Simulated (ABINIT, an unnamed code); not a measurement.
# W (Tungsten): electron-phonon coupling, part 4 of 7

How strong is the electron-phonon coupling in W (Tungsten)?

ABINIT 10.8.3; DFT PBE, scalar-relativistic, plane waves, PseudoDojo norm-conserving pseudopotentials.

So far. Step 4 (Ground state): The cell stands at -0.23 GPa: the relaxation ran with a smoothed and higher cutoff, and the difference is a stress of the finite basis. Step 7 (Interpolated phonon bands): All branches are real along the path. The relaxed cell has a = 3.184 Å (conventional setting).

### Step 8. Sums over the zone

Sums over the zone need many more wavevectors than were solved, so the interpolation is sampled on a dense mesh.

Input file anaddb.abi:

```
ddb_filepath "all_DDB"
output_file "anaddb.abo"
outdata_prefix "anaddb"
ifcflag 1
ngqpt 6 6 6
nqshft 1
q1shft 0.0 0.0 0.0
asr 1
chneut 0
dipdip 0
dipquad 0
quadquad 0
prtdos 2
ng2qpt 20 20 20
dosdeltae 4.5563e-06
ntemper 11
temperinc 100.0
tempermin 0.0
```

Launch:

```bash
> OMP_NUM_THREADS=1 anaddb anaddb.abi > anaddb.log
```

Numbers of over 12 decimals in the logs are rounded to 6 here.

anaddb.abo, the main output file:

```text
-outvars_anaddb: echo values of input variables ----------------------

 Flags :
     ifcflag         1
 Miscellaneous information :
         asr         1
      chneut         0
 Interatomic Force Constants Inputs :
      dipdip         0
     dipquad         0
    quadquad         0
      ifcana         0
      ifcout         0
 Description of grid 1 :
        brav         1
       ngqpt         6         6         6
      nqshft         1
      q1shft
                     0.00000000E+00  0.00000000E+00  0.00000000E+00
 Phonon DOS information :
   dosdeltae  4.55630000E-06
    dossmear  4.55633525E-06
 Description of grid 2 (Fourier interp. or BZ sampling):
      ng2qpt        20        20        20
      ngrids         4
      q2shft         0.00000000E+00  0.00000000E+00  0.00000000E+00

================================================================================

 read the DDB information and perform some checks

  ==== Info on the Cryst% object ====
 Real(R)+Recip(G) space primitive vectors, cartesian coordinates (Bohr,Bohr^-1):
 R(1)= -3.0086636  3.0086636  3.0086636  G(1)=  0.0000000  0.1661867  0.1661867
 R(2)=  3.0086636 -3.0086636  3.0086636  G(2)=  0.1661867  0.0000000  0.1661867
 R(3)=  3.0086636  3.0086636 -3.0086636  G(3)=  0.1661867  0.1661867  0.0000000
 Unit cell volume ucvol=  1.0893838E+02 bohr^3
 Angles (23,13,12)=  1.09471221E+02  1.09471221E+02  1.09471221E+02 degrees
 Time-reversal symmetry is present
 Reduced atomic positions [iatom, xred, symbol]:
    1)    0.0000000  0.0000000  0.0000000   W

 DDB file with 16 blocks has been read.

================================================================================

 Calculation of the interatomic forces

       Homogeneous q point set in the B.Z.
 Grid q points  :      216
 greater than 80, so only write 20 of them
  1)   0.00000000E+00  0.00000000E+00  0.00000000E+00
  2)   1.66666667E-01  0.00000000E+00  0.00000000E+00
  3)   3.33333333E-01  0.00000000E+00  0.00000000E+00
  4)   5.00000000E-01  0.00000000E+00  0.00000000E+00
  5)  -3.33333333E-01  0.00000000E+00  0.00000000E+00
  6)  -1.66666667E-01  0.00000000E+00  0.00000000E+00
  7)   0.00000000E+00  1.66666667E-01  0.00000000E+00
  8)   1.66666667E-01  1.66666667E-01  0.00000000E+00
  9)   3.33333333E-01  1.66666667E-01  0.00000000E+00
 10)   5.00000000E-01  1.66666667E-01  0.00000000E+00
 11)  -3.33333333E-01  1.66666667E-01  0.00000000E+00
 12)  -1.66666667E-01  1.66666667E-01  0.00000000E+00
 13)   0.00000000E+00  3.33333333E-01  0.00000000E+00
 14)   1.66666667E-01  3.33333333E-01  0.00000000E+00
 15)   3.33333333E-01  3.33333333E-01  0.00000000E+00
 16)   5.00000000E-01  3.33333333E-01  0.00000000E+00
 17)  -3.33333333E-01  3.33333333E-01  0.00000000E+00
 18)  -1.66666667E-01  3.33333333E-01  0.00000000E+00
 19)   0.00000000E+00  5.00000000E-01  0.00000000E+00
 20)   1.66666667E-01  5.00000000E-01  0.00000000E+00

 The interatomic forces have been obtained

================================================================================

 Calculation of phonon density of states

 Average speed of sound partial sums:     0.1506294614E-02 (at units)
-                                   =           3.2953 [km/s]

 Debye frequency from partial sums:     0.1229324727E-02 (Ha)
-                                 =     0.8088568140E+01 (THz)
-Debye temperature from partial sums:     0.3881900462E+03 (K)

 Average speed of sound:     0.1528274047E-02 (at units)
-                      =           3.3434 [km/s]

 Debye frequency from DOS:     0.1247262692E-02 (Ha)
-                        =     0.8206594279E+01 (THz)
-Debye temperature from DOS:     0.3938544075E+03 (K)

-
```

Numbers from this step:

```
share of modes beyond 3i cm⁻¹ on the dense interpolated mesh : 0
zero-point energy per atom                                   : 29.16 meV
heat capacity at 300 K                                       : 23.75 J/(mol atoms K)
vibrational entropy at 300 K                                 : 33.44 J/(mol atoms K)
```

Tetrahedra. Table of phonon density of states by wavenumber; read off at these points:

| wavenumber (cm⁻¹) | phonon density of states (1/cm⁻¹/cell) |
| --- | --- |
| 0.0 | 0 |
| 10.0 | 3.0e-5 |
| 20.0 | 1.6e-4 |
| 30.0 | 4.8e-4 |
| 40.0 | 9.0e-4 |
| 50.0 | 0.00143 |
| 60.0 | 0.00208 |
| 70.0 | 0.00287 |
| 80.0 | 0.00383 |
| 90.0 | 0.00507 |
| 100.0 | 0.00666 |
| 110.0 | 0.00884 |
| 120.0 | 0.0124 |
| 130.0 | 0.0235 |
| 140.0 | 0.0312 |
| 148.0 | 0.0412 |
| 150.0 | 0.0404 |
| 160.0 | 0.0372 |
| 170.0 | 0.0270 |
| 180.0 | 0.0217 |
| 190.0 | 0.0398 |
| 200.0 | 0.0318 |
| 210.0 | 0.00969 |
| 220.0 | 0 |

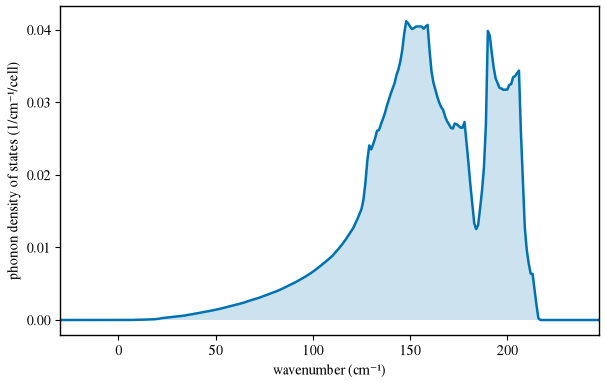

Phonon density of states, plotted against wavenumber.

Harmonic thermodynamic functions per atom, summed over the density of states scaled to three modes an atom; melting is ignored. Thermodynamic functions:

| T (K) | F_vib (meV/atom) | S (J/mol-atom/K) | C_V (J/mol-atom/K) |
| --- | --- | --- | --- |
| 0 | 29.16 | 0 | 0 |
| 50 | 28.88 | 2.257 | 6.365 |
| 100 | 25.71 | 10.25 | 16.54 |
| 200 | 7.45 | 24.05 | 22.37 |
| 300 | -22.62 | 33.44 | 23.75 |
| 400 | -61.02 | 40.35 | 24.26 |
| 500 | -105.8 | 45.8 | 24.5 |
| 600 | -155.6 | 50.28 | 24.64 |
| 700 | -209.8 | 54.08 | 24.72 |
| 800 | -267.6 | 57.38 | 24.77 |
| 900 | -328.6 | 60.3 | 24.81 |
| 1000 | -392.4 | 62.92 | 24.83 |

At 300 K the heat capacity has reached 95 % of the Dulong-Petit value.

### Step 9. Levels on a dense mesh

The coupling is a sum over pairs of states at the Fermi level and needs a much denser mesh than the density does.

Input file nscf.abi:

```
# bands on a dense mesh
iscf -2
getden_filepath "gso_DEN"
tolwfr 1.0d-16
nbdbuf 2
prtwf 1

# basis, mesh and filling
ecut 31.0
ngkpt 24 24 24
nshiftk 1
shiftk 0.0 0.0 0.0
istwfk *1
occopt 7
tsmear 0.01
nband 13
nstep 100
diemac 1000000.0
prtebands 0
prtgsr 0

# cell and atoms
acell 3*1.0 Angstrom
rprim 
    -1.592116235 1.592116235 1.592116235
    1.592116235 -1.592116235 1.592116235
    1.592116235 1.592116235 -1.592116235
ntypat 1
znucl 74
natom 1
typat 1
xred 
    0.0 0.0 0.0
pp_dirpath "./pseudo"
pseudos "W.upf"
```

Launch:

```bash
> OMP_NUM_THREADS=1 mpirun -n 16 abinit nscf.abi > nscf.log
```

nscf.abo, the main output file:

```text
[banners, grids, parts of the stress and lines that vanish by symmetry left out]
- input  file    -> nscf.abi
- output file    -> nscf.abo
- root for input  files -> nscfi
[...]
Symmetries : space group Im -3 m (#229); Bravais cI (body-center cubic)
[...]
mpw =         935          nfft =       27000          nkpt =         413
[...]
== DATASET  1 ==================================================================
[...]
cutoff_energies: {ecut:  31.0, pawecutdg:  -1.0, }
[...]
-outvars: echo values of variables after computation
            acell      1.8897261259E+00  1.8897261259E+00  1.8897261259E+00 Bohr
================================================================================
```

(Continued in part 5 of 7.)

[Host names and launcher messages were left out of these logs when they were recorded.]

[Logs are printed without paths, hosts, clocks, repeated set-up lines and the standing remarks that a program may print on its own settings, such as how far it seeks lower states.]

[Hosts, paths, dates, database ids (printed as entryN), source tags and the programs' standing remarks are cut or masked in the printed files.]
